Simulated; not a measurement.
## Molecular dynamics of CH3ClFOSTa (part 1 of 2)

System: CH3ClFOSTa, SMILES C[O][Ta]([F])(=[S])[Cl].
Method: RKS r2SCAN-d3bjatm/def2-SVP.

The geometry comes from this level: PBE0-D4/def2-TZVP.

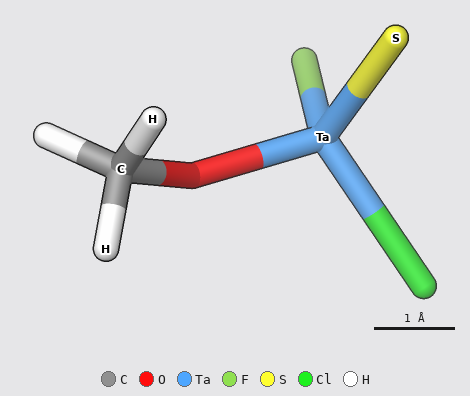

**Figure 1.** The input geometry (stick view, seen at a tilt). Sticks mark near contacts. Bond lengths as drawn: Cl–Ta 2.29 Å, C–H 1.09 Å, C–O 1.41 Å, F–Ta 1.87 Å, O–Ta 1.85 Å and S–Ta 2.16 Å.

## Input
```yaml
crystal:
  periodic: [false, false, false]
  atoms:
    - {symbol: C, position_ang: [-0.811701, -0.741124, 1.199228]}
    - {symbol: O, position_ang: [0.083047, -0.592281, 0.122637]}
    - {symbol: Ta, position_ang: [0.766818, 0.543581, -1.164687]}
    - {symbol: F, position_ang: [0.423542, -0.171875, -2.856000]}
    - {symbol: S, position_ang: [-0.266968, 2.422975, -0.953193]}
    - {symbol: Cl, position_ang: [3.010909, 0.847500, -0.795321]}
    - {symbol: H, position_ang: [-1.503905, -1.555116, 0.976210]}
    - {symbol: H, position_ang: [-1.367812, 0.186359, 1.354222]}
    - {symbol: H, position_ang: [-0.245429, -0.986319, 2.099805]}
basis:
  gaussian: {orbitals: def2-SVP}
hamiltonian: {xc: {name: r2SCAN}, dispersion: d3bjatm}
md: {timestep: 1 fs, n_steps: 30, ensemble: nvt_langevin, temperature: 700, initial_velocities: maxwell_boltzmann, friction: 0.01, seed: 558}
```

Command:
```bash
dft run in.yaml --threads 2 --pin off --events-out ev --progress --plain --max-ram 32768MiB --backend cpu
```

## The program's output
```
Functional definition: r2SCAN
  name "r2SCAN"
  cite "Furness, Kaplan, Ning, Perdew & Sun, J. Phys. Chem. Lett. 11, 8208 (2020) doi:10.1021/acs.jpclett.0c02405"
  cite "Furness, Kaplan, Ning, Perdew & Sun, J. Phys. Chem. Lett. 11, 9248 (2020) doi:10.1021/acs.jpclett.0c03077"
  parent r2scan
  parameter k0 = 0.174
  parameter k1 = 0.065
  parameter a1 = 4.9479
  exchange = r2scan_x(k0 = k0, k1 = k1, a1 = a1)
  correlation = r2scan_c
1327 factors; their error is unknown
mean field evaluation 1: about -30744.0325 eV, gradient 6.0e1 eV
mean field evaluation 2: about -30663.5249 eV, gradient 2.1e2 eV
mean field evaluation 4: about -30750.0288 eV, gradient 2.3e1 eV
mean field evaluation 8: about -30751.3899 eV, gradient 3.2e-1 eV
mean field evaluation 16: about -30751.3108 eV, gradient 2.2e-4 eV
mean field -30751.31080579 eV, -1130.0898281258 hartree, gradient 2.0e-5 eV, S^2 0.000000; 0 other end points of the search recorded, 0 dependent functions left out
the calculation of the forces begins
reference -30751.31082497 eV, -1130.0898288306 hartree; 36, 36 occupied and 89, 89 virtual orbitals, 1327 factors
md step     0: t =     0.00 fs  T =   622.2 K  F+E_penalty+E_count = -30751.38128514 eV  E_kin = 0.723856 eV  (32 SCF iters)
these checks for a lower state are left out or cut short: starts, cluster_reference, orbital_swaps, neighbouring_geometries, increment
1327 factors; their error is unknown
mean field -30751.30008081 eV, -1130.0894339900 hartree, gradient 1.6e-5 eV, S^2 0.000000; 0 other end points of the search recorded, 0 dependent functions left out
the calculation of the forces begins
reference -30751.30009999 eV, -1130.0894346948 hartree; 36, 36 occupied and 89, 89 virtual orbitals, 1327 factors
md step     1: t =     1.00 fs  T =   603.4 K  F+E_penalty+E_count = -30751.37049101 eV  E_kin = 0.701957 eV  (35 SCF iters, 3 dispersion substeps)
[... from here on the SCF iterations and repeated set-up lines of each step are left out, up to the last step ...]
md step     2: t =     2.00 fs  T =   586.7 K  F+E_penalty+E_count = -30751.32352942 eV  E_kin = 0.682513 eV  (34 SCF iters, 3 dispersion substeps)
md step     3: t =     3.00 fs  T =   515.6 K  F+E_penalty+E_count = -30751.25620647 eV  E_kin = 0.599856 eV  (35 SCF iters, 3 dispersion substeps)
md step     4: t =     4.00 fs  T =   510.5 K  F+E_penalty+E_count = -30751.18716145 eV  E_kin = 0.593907 eV  (35 SCF iters, 3 dispersion substeps)
md step     5: t =     5.00 fs  T =   489.3 K  F+E_penalty+E_count = -30751.13267574 eV  E_kin = 0.569236 eV  (34 SCF iters, 3 dispersion substeps)
md step     6: t =     6.00 fs  T =   492.1 K  F+E_penalty+E_count = -30751.10380613 eV  E_kin = 0.572494 eV  (34 SCF iters, 3 dispersion substeps)
md step     7: t =     7.00 fs  T =   461.1 K  F+E_penalty+E_count = -30751.08232204 eV  E_kin = 0.536413 eV  (35 SCF iters, 3 dispersion substeps)
md step     8: t =     8.00 fs  T =   460.3 K  F+E_penalty+E_count = -30751.06334533 eV  E_kin = 0.535502 eV  (35 SCF iters, 3 dispersion substeps)
md step     9: t =     9.00 fs  T =   486.7 K  F+E_penalty+E_count = -30751.06096571 eV  E_kin = 0.566152 eV  (34 SCF iters, 3 dispersion substeps)
md step    10: t =    10.00 fs  T =   398.9 K  F+E_penalty+E_count = -30751.09108074 eV  E_kin = 0.464031 eV  (34 SCF iters, 3 dispersion substeps)
md step    11: t =    11.00 fs  T =   464.9 K  F+E_penalty+E_count = -30751.14519810 eV  E_kin = 0.540892 eV  (34 SCF iters, 3 dispersion substeps)
md step    12: t =    12.00 fs  T =   480.8 K  F+E_penalty+E_count = -30751.19487184 eV  E_kin = 0.559295 eV  (35 SCF iters, 3 dispersion substeps)
md step    13: t =    13.00 fs  T =   433.9 K  F+E_penalty+E_count = -30751.21361153 eV  E_kin = 0.504750 eV  (35 SCF iters, 3 dispersion substeps)
md step    14: t =    14.00 fs  T =   399.5 K  F+E_penalty+E_count = -30751.20565962 eV  E_kin = 0.464709 eV  (35 SCF iters, 3 dispersion substeps)
md step    15: t =    15.00 fs  T =   393.5 K  F+E_penalty+E_count = -30751.20080090 eV  E_kin = 0.457760 eV  (35 SCF iters, 3 dispersion substeps)
md step    16: t =    16.00 fs  T =   424.8 K  F+E_penalty+E_count = -30751.21512756 eV  E_kin = 0.494241 eV  (35 SCF iters, 3 dispersion substeps)
md step    17: t =    17.00 fs  T =   474.0 K  F+E_penalty+E_count = -30751.22559869 eV  E_kin = 0.551410 eV  (36 SCF iters, 3 dispersion substeps)
md step    18: t =    18.00 fs  T =   434.0 K  F+E_penalty+E_count = -30751.20911806 eV  E_kin = 0.504918 eV  (35 SCF iters, 3 dispersion substeps)
md step    19: t =    19.00 fs  T =   417.1 K  F+E_penalty+E_count = -30751.18808025 eV  E_kin = 0.485222 eV  (35 SCF iters, 3 dispersion substeps)
md step    20: t =    20.00 fs  T =   467.8 K  F+E_penalty+E_count = -30751.18452150 eV  E_kin = 0.544162 eV  (36 SCF iters, 3 dispersion substeps)
md step    21: t =    21.00 fs  T =   507.3 K  F+E_penalty+E_count = -30751.18394867 eV  E_kin = 0.590136 eV  (35 SCF iters, 3 dispersion substeps)
md step    22: t =    22.00 fs  T =   502.4 K  F+E_penalty+E_count = -30751.18502382 eV  E_kin = 0.584479 eV  (35 SCF iters, 3 dispersion substeps)
md step    23: t =    23.00 fs  T =   547.0 K  F+E_penalty+E_count = -30751.19827120 eV  E_kin = 0.636322 eV  (34 SCF iters, 3 dispersion substeps)
md step    24: t =    24.00 fs  T =   561.7 K  F+E_penalty+E_count = -30751.20263048 eV  E_kin = 0.653428 eV  (34 SCF iters, 3 dispersion substeps)
md step    25: t =    25.00 fs  T =   514.2 K  F+E_penalty+E_count = -30751.20005086 eV  E_kin = 0.598196 eV  (34 SCF iters, 3 dispersion substeps)
md step    26: t =    26.00 fs  T =   450.3 K  F+E_penalty+E_count = -30751.20430270 eV  E_kin = 0.523905 eV  (36 SCF iters, 3 dispersion substeps)
md step    27: t =    27.00 fs  T =   454.9 K  F+E_penalty+E_count = -30751.22167021 eV  E_kin = 0.529256 eV  (35 SCF iters, 3 dispersion substeps)
md step    28: t =    28.00 fs  T =   443.3 K  F+E_penalty+E_count = -30751.23858809 eV  E_kin = 0.515662 eV  (36 SCF iters, 3 dispersion substeps)
md step    29: t =    29.00 fs  T =   403.0 K  F+E_penalty+E_count = -30751.24198092 eV  E_kin = 0.468847 eV  (36 SCF iters, 3 dispersion substeps)
these checks for a lower state are left out or cut short: starts, cluster_reference, orbital_swaps, neighbouring_geometries, increment
1327 factors; their error is unknown
mean field -30751.16683598 eV, -1130.0845373328 hartree, gradient 1.4e-5 eV, S^2 0.000000; 0 other end points of the search recorded, 0 dependent functions left out
the calculation of the forces begins
reference -30751.16685538 eV, -1130.0845380457 hartree; 36, 36 occupied and 89, 89 virtual orbitals, 1327 factors
1327 factors; their error is unknown
mean field evaluation 256: about -30748.8633 eV, gradient 3.2e1 eV
mean field -30751.16683598 eV, -1130.0845373328 hartree, gradient 1.4e-5 eV, S^2 0.000000; 1 other end points of the search recorded, 0 dependent functions left out
the calculation of the forces begins
reference -30751.16685538 eV, -1130.0845380457 hartree; 36, 36 occupied and 89, 89 virtual orbitals, 1327 factors
md step    30: t =    30.00 fs  T =   407.8 K  F+E_penalty+E_count = -30751.23629079 eV  E_kin = 0.474437 eV  (36 SCF iters, 3 dispersion substeps)
```

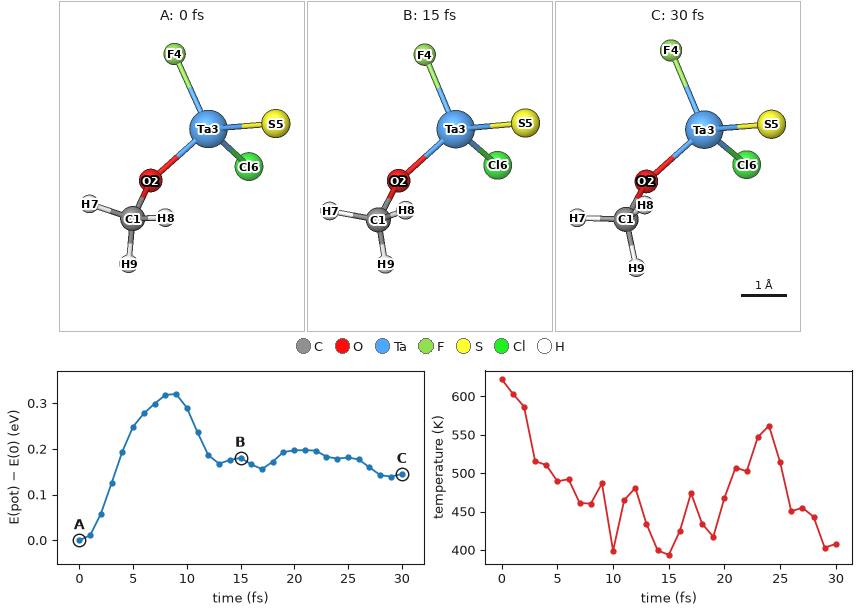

**Figure 2.** Frames of the molecular dynamics (ball-and-stick, seen at a tilt) above the curves, on which the letters mark them. The trajectory kept here has 31 frames over 30 fs. The temperature starts at 622 K, ranges from 393 to 622 K and averages 463 K over the second half. The potential energy ends 0.145 eV above its first value. After an unweighted best fit of the last frame on the first, the root-mean-square displacement is 0.24 Å, and H8 has moved furthest (0.39 Å).

```
Total energy: -30751.23631018 eV, -1130.0870904627 hartree
Atom 0 at    -0.702096    -0.889458     1.253130 Å, force     0.745058    -0.554729     0.422385 eV/Å
Atom 1 at     0.156569    -0.626007     0.156017 Å, force     0.385188     0.171938     0.056113 eV/Å
Atom 2 at     0.795067     0.534851    -1.190693 Å, force    -1.134219    -1.760511    -1.125603 eV/Å
Atom 3 at     0.444793    -0.217039    -2.951487 Å, force     0.307359     0.614395     1.514992 eV/Å
Atom 4 at    -0.384340     2.310807    -0.981569 Å, force    -0.326716     0.608104     0.033632 eV/Å
Atom 5 at     2.982055     1.088361    -0.928744 Å, force     0.683200     0.141444     0.166558 eV/Å
Atom 6 at    -0.981943    -1.954228     1.269269 Å, force    -0.003495    -0.049238    -0.319763 eV/Å
Atom 7 at    -1.593154    -0.293728     1.158021 Å, force    -0.729550     0.554384     0.015907 eV/Å
Atom 8 at    -0.229609    -0.715343     2.255427 Å, force     0.073174     0.274214    -0.764221 eV/Å
Dipole moment:    -0.098191    -0.496955     0.571686 e Å
```

## Trajectory as extended XYZ (Å, eV, eV/Å), 31 frames, from step=0 to step=30
```
9
Properties=species:S:1:pos:R:3:forces:R:3 step=0 time_fs=0.0 energy=-30751.38128 temperature=622.2
C    -0.8117   -0.7411    1.1992    0.0940  -0.0262  -0.0989
O     0.0830   -0.5923    0.1226   -0.1316  -0.2280   0.2497
Ta    0.7668    0.5436   -1.1647    0.3291  -0.0454  -0.2135
F     0.4235   -0.1719   -2.8560   -0.1224  -0.1301  -0.3754
S    -0.2670    2.4230   -0.9532   -0.2588   0.3942   0.0706
Cl    3.0109    0.8475   -0.7953    0.3320   0.0693   0.0774
H    -1.5039   -1.5551    0.9762   -0.2088  -0.2331  -0.0422
H    -1.3678    0.1864    1.3542   -0.1778   0.2723   0.0631
H    -0.2454   -0.9863    2.0998    0.1442  -0.0729   0.2693
9
Properties=species:S:1:pos:R:3:forces:R:3 step=1 time_fs=1.0 energy=-30751.37049 temperature=603.4
C    -0.8087   -0.7493    1.1943   -0.2409   0.4873   0.5502
O     0.0824   -0.5895    0.1287   -0.1522  -0.2839  -0.0157
Ta    0.7684    0.5417   -1.1650    0.1568   0.1602  -0.0226
F     0.4261   -0.1698   -2.8530   -0.1404  -0.1905  -0.4976
S    -0.2741    2.4231   -0.9540   -0.1610   0.2327   0.0425
Cl    3.0082    0.8567   -0.7976    0.3821   0.0692   0.0851
H    -1.4974   -1.5860    1.0267   -0.0731  -0.0637  -0.2320
H    -1.3721    0.1900    1.3828    0.0258  -0.2483  -0.2199
H    -0.2330   -0.9580    2.0976    0.2029  -0.1630   0.3100
9
Properties=species:S:1:pos:R:3:forces:R:3 step=2 time_fs=2.0 energy=-30751.32353 temperature=586.7
C    -0.8064   -0.7569    1.1894   -0.5280   0.8257   1.1954
O     0.0831   -0.5866    0.1345   -0.1971  -0.3630  -0.2617
Ta    0.7702    0.5398   -1.1653   -0.0117   0.3790   0.1554
F     0.4279   -0.1671   -2.8499   -0.1595  -0.2560  -0.6296
S    -0.2808    2.4233   -0.9548   -0.0656   0.0750   0.0175
Cl    3.0052    0.8655   -0.8004    0.4434   0.0707   0.0939
H    -1.4918   -1.6162    1.0790    0.1126   0.1547  -0.4335
H    -1.3772    0.1924    1.4063    0.1872  -0.6643  -0.4707
H    -0.2194   -0.9316    2.0935    0.2185  -0.2218   0.3332
9
Properties=species:S:1:pos:R:3:forces:R:3 step=3 time_fs=3.0 energy=-30751.25621 temperature=515.6
C    -0.8039   -0.7637    1.1860   -0.7546   0.9335   1.7339
O     0.0837   -0.5840    0.1399   -0.2223  -0.4417  -0.5110
Ta    0.7719    0.5378   -1.1659   -0.1876   0.5940   0.3710
F     0.4295   -0.1643   -2.8460   -0.1856  -0.3360  -0.7983
S    -0.2873    2.4234   -0.9561    0.0245  -0.0716  -0.0062
Cl    3.0015    0.8739   -0.8039    0.5217   0.0753   0.1048
H    -1.4872   -1.6425    1.1307    0.3153   0.3763  -0.6436
H    -1.3814    0.1894    1.4224    0.2682  -0.8820  -0.6330
H    -0.2048   -0.9113    2.0875    0.2205  -0.2479   0.3823
9
Properties=species:S:1:pos:R:3:forces:R:3 step=4 time_fs=4.0 energy=-30751.18716 temperature=510.5
C    -0.8018   -0.7699    1.1844   -0.8362   0.8558   2.1767
O     0.0838   -0.5822    0.1450   -0.2237  -0.4892  -0.7791
Ta    0.7737    0.5356   -1.1669   -0.3855   0.7974   0.6185
F     0.4305   -0.1616   -2.8423   -0.2123  -0.4185  -0.9751
S    -0.2940    2.4238   -0.9579    0.1196  -0.2223  -0.0312
Cl    2.9977    0.8818   -0.8074    0.6039   0.0811   0.1152
H    -1.4821   -1.6631    1.1800    0.4746   0.5132  -0.8541
H    -1.3864    0.1765    1.4335    0.2641  -0.8667  -0.7130
H    -0.1885   -0.8961    2.0799    0.1956  -0.2507   0.4421
9
Properties=species:S:1:pos:R:3:forces:R:3 step=5 time_fs=5.0 energy=-30751.13268 temperature=489.3
C    -0.8006   -0.7760    1.1845   -0.7310   0.6722   2.4875
O     0.0835   -0.5808    0.1504   -0.1929  -0.4976  -1.0643
Ta    0.7755    0.5333   -1.1681   -0.5912   0.9970   0.8945
F     0.4308   -0.1591   -2.8388   -0.2394  -0.5011  -1.1526
S    -0.3009    2.4246   -0.9595    0.2217  -0.3834  -0.0587
Cl    2.9944    0.8899   -0.8114    0.6739   0.0849   0.1231
H    -1.4748   -1.6772    1.2198    0.5573   0.5068  -1.0183
H    -1.3951    0.1530    1.4368    0.1816  -0.6347  -0.7059
H    -0.1709   -0.8828    2.0725    0.1199  -0.2442   0.4946
9
Properties=species:S:1:pos:R:3:forces:R:3 step=6 time_fs=6.0 energy=-30751.10381 temperature=492.1
C    -0.7988   -0.7823    1.1868   -0.3619   0.2257   2.6637
O     0.0826   -0.5801    0.1542   -0.1496  -0.4937  -1.2736
Ta    0.7772    0.5312   -1.1691   -0.7720   1.1831   1.1613
F     0.4310   -0.1568   -2.8351   -0.2673  -0.5817  -1.3274
S    -0.3077    2.4255   -0.9614    0.3145  -0.5279  -0.0832
Cl    2.9920    0.8990   -0.8163    0.7304   0.0866   0.1295
H    -1.4678   -1.6880    1.2442    0.6375   0.4524  -1.0916
H    -1.4031    0.1183    1.4304   -0.0588  -0.1151  -0.5811
H    -0.1512   -0.8721    2.0712   -0.0728  -0.2294   0.4024
9
Properties=species:S:1:pos:R:3:forces:R:3 step=7 time_fs=7.0 energy=-30751.08232 temperature=461.1
C    -0.7960   -0.7892    1.1912    0.2753  -0.3025   2.7664
O     0.0818   -0.5804    0.1563   -0.1156  -0.5027  -1.3670
Ta    0.7791    0.5296   -1.1697   -0.9372   1.3347   1.3733
F     0.4316   -0.1545   -2.8322   -0.2880  -0.6464  -1.4659
S    -0.3141    2.4260   -0.9638    0.3944  -0.6499  -0.1011
Cl    2.9900    0.9085   -0.8211    0.7834   0.0894   0.1364
H    -1.4588   -1.6964    1.2583    0.6837   0.3287  -1.0957
H    -1.4100    0.0800    1.4160   -0.4296   0.5622  -0.3869
H    -0.1310   -0.8601    2.0794   -0.3664  -0.2135   0.1406
9
Properties=species:S:1:pos:R:3:forces:R:3 step=8 time_fs=8.0 energy=-30751.06334 temperature=460.3
C    -0.7929   -0.7967    1.1966    0.9929  -0.5170   2.8384
O     0.0817   -0.5808    0.1581   -0.0683  -0.5189  -1.3972
Ta    0.7809    0.5284   -1.1701   -1.0986   1.4567   1.5384
F     0.4320   -0.1527   -2.8305   -0.3000  -0.6921  -1.5587
S    -0.3205    2.4268   -0.9661    0.4700  -0.7658  -0.1155
Cl    2.9880    0.9180   -0.8256    0.8314   0.0931   0.1423
H    -1.4447   -1.7008    1.2632    0.6121   0.0525  -1.0474
H    -1.4198    0.0478    1.3956   -0.7432   1.0879  -0.2031
H    -0.1132   -0.8474    2.0943   -0.6963  -0.1963  -0.1973
9
Properties=species:S:1:pos:R:3:forces:R:3 step=9 time_fs=9.0 energy=-30751.06097 temperature=486.7
C    -0.7897   -0.8050    1.2031    1.5719  -0.3318   2.7330
O     0.0822   -0.5811    0.1592   -0.0211  -0.5412  -1.3489
Ta    0.7828    0.5274   -1.1706   -1.2482   1.5565   1.6707
F     0.4328   -0.1516   -2.8291   -0.3087  -0.7284  -1.6297
S    -0.3268    2.4272   -0.9682    0.5352  -0.8652  -0.1268
Cl    2.9861    0.9278   -0.8304    0.8812   0.0985   0.1485
H    -1.4231   -1.7057    1.2585    0.4210  -0.3300  -0.9518
H    -1.4333    0.0234    1.3712   -0.9100   1.3282  -0.0664
H    -0.1018   -0.8355    2.1087   -0.9213  -0.1866  -0.4286
```

The run behind this (9 atoms in its input) took 2.8 min (wall time) on 2 threads of AMD EPYC 7R13. The host was shared, so the time is rough. The program was a development build.
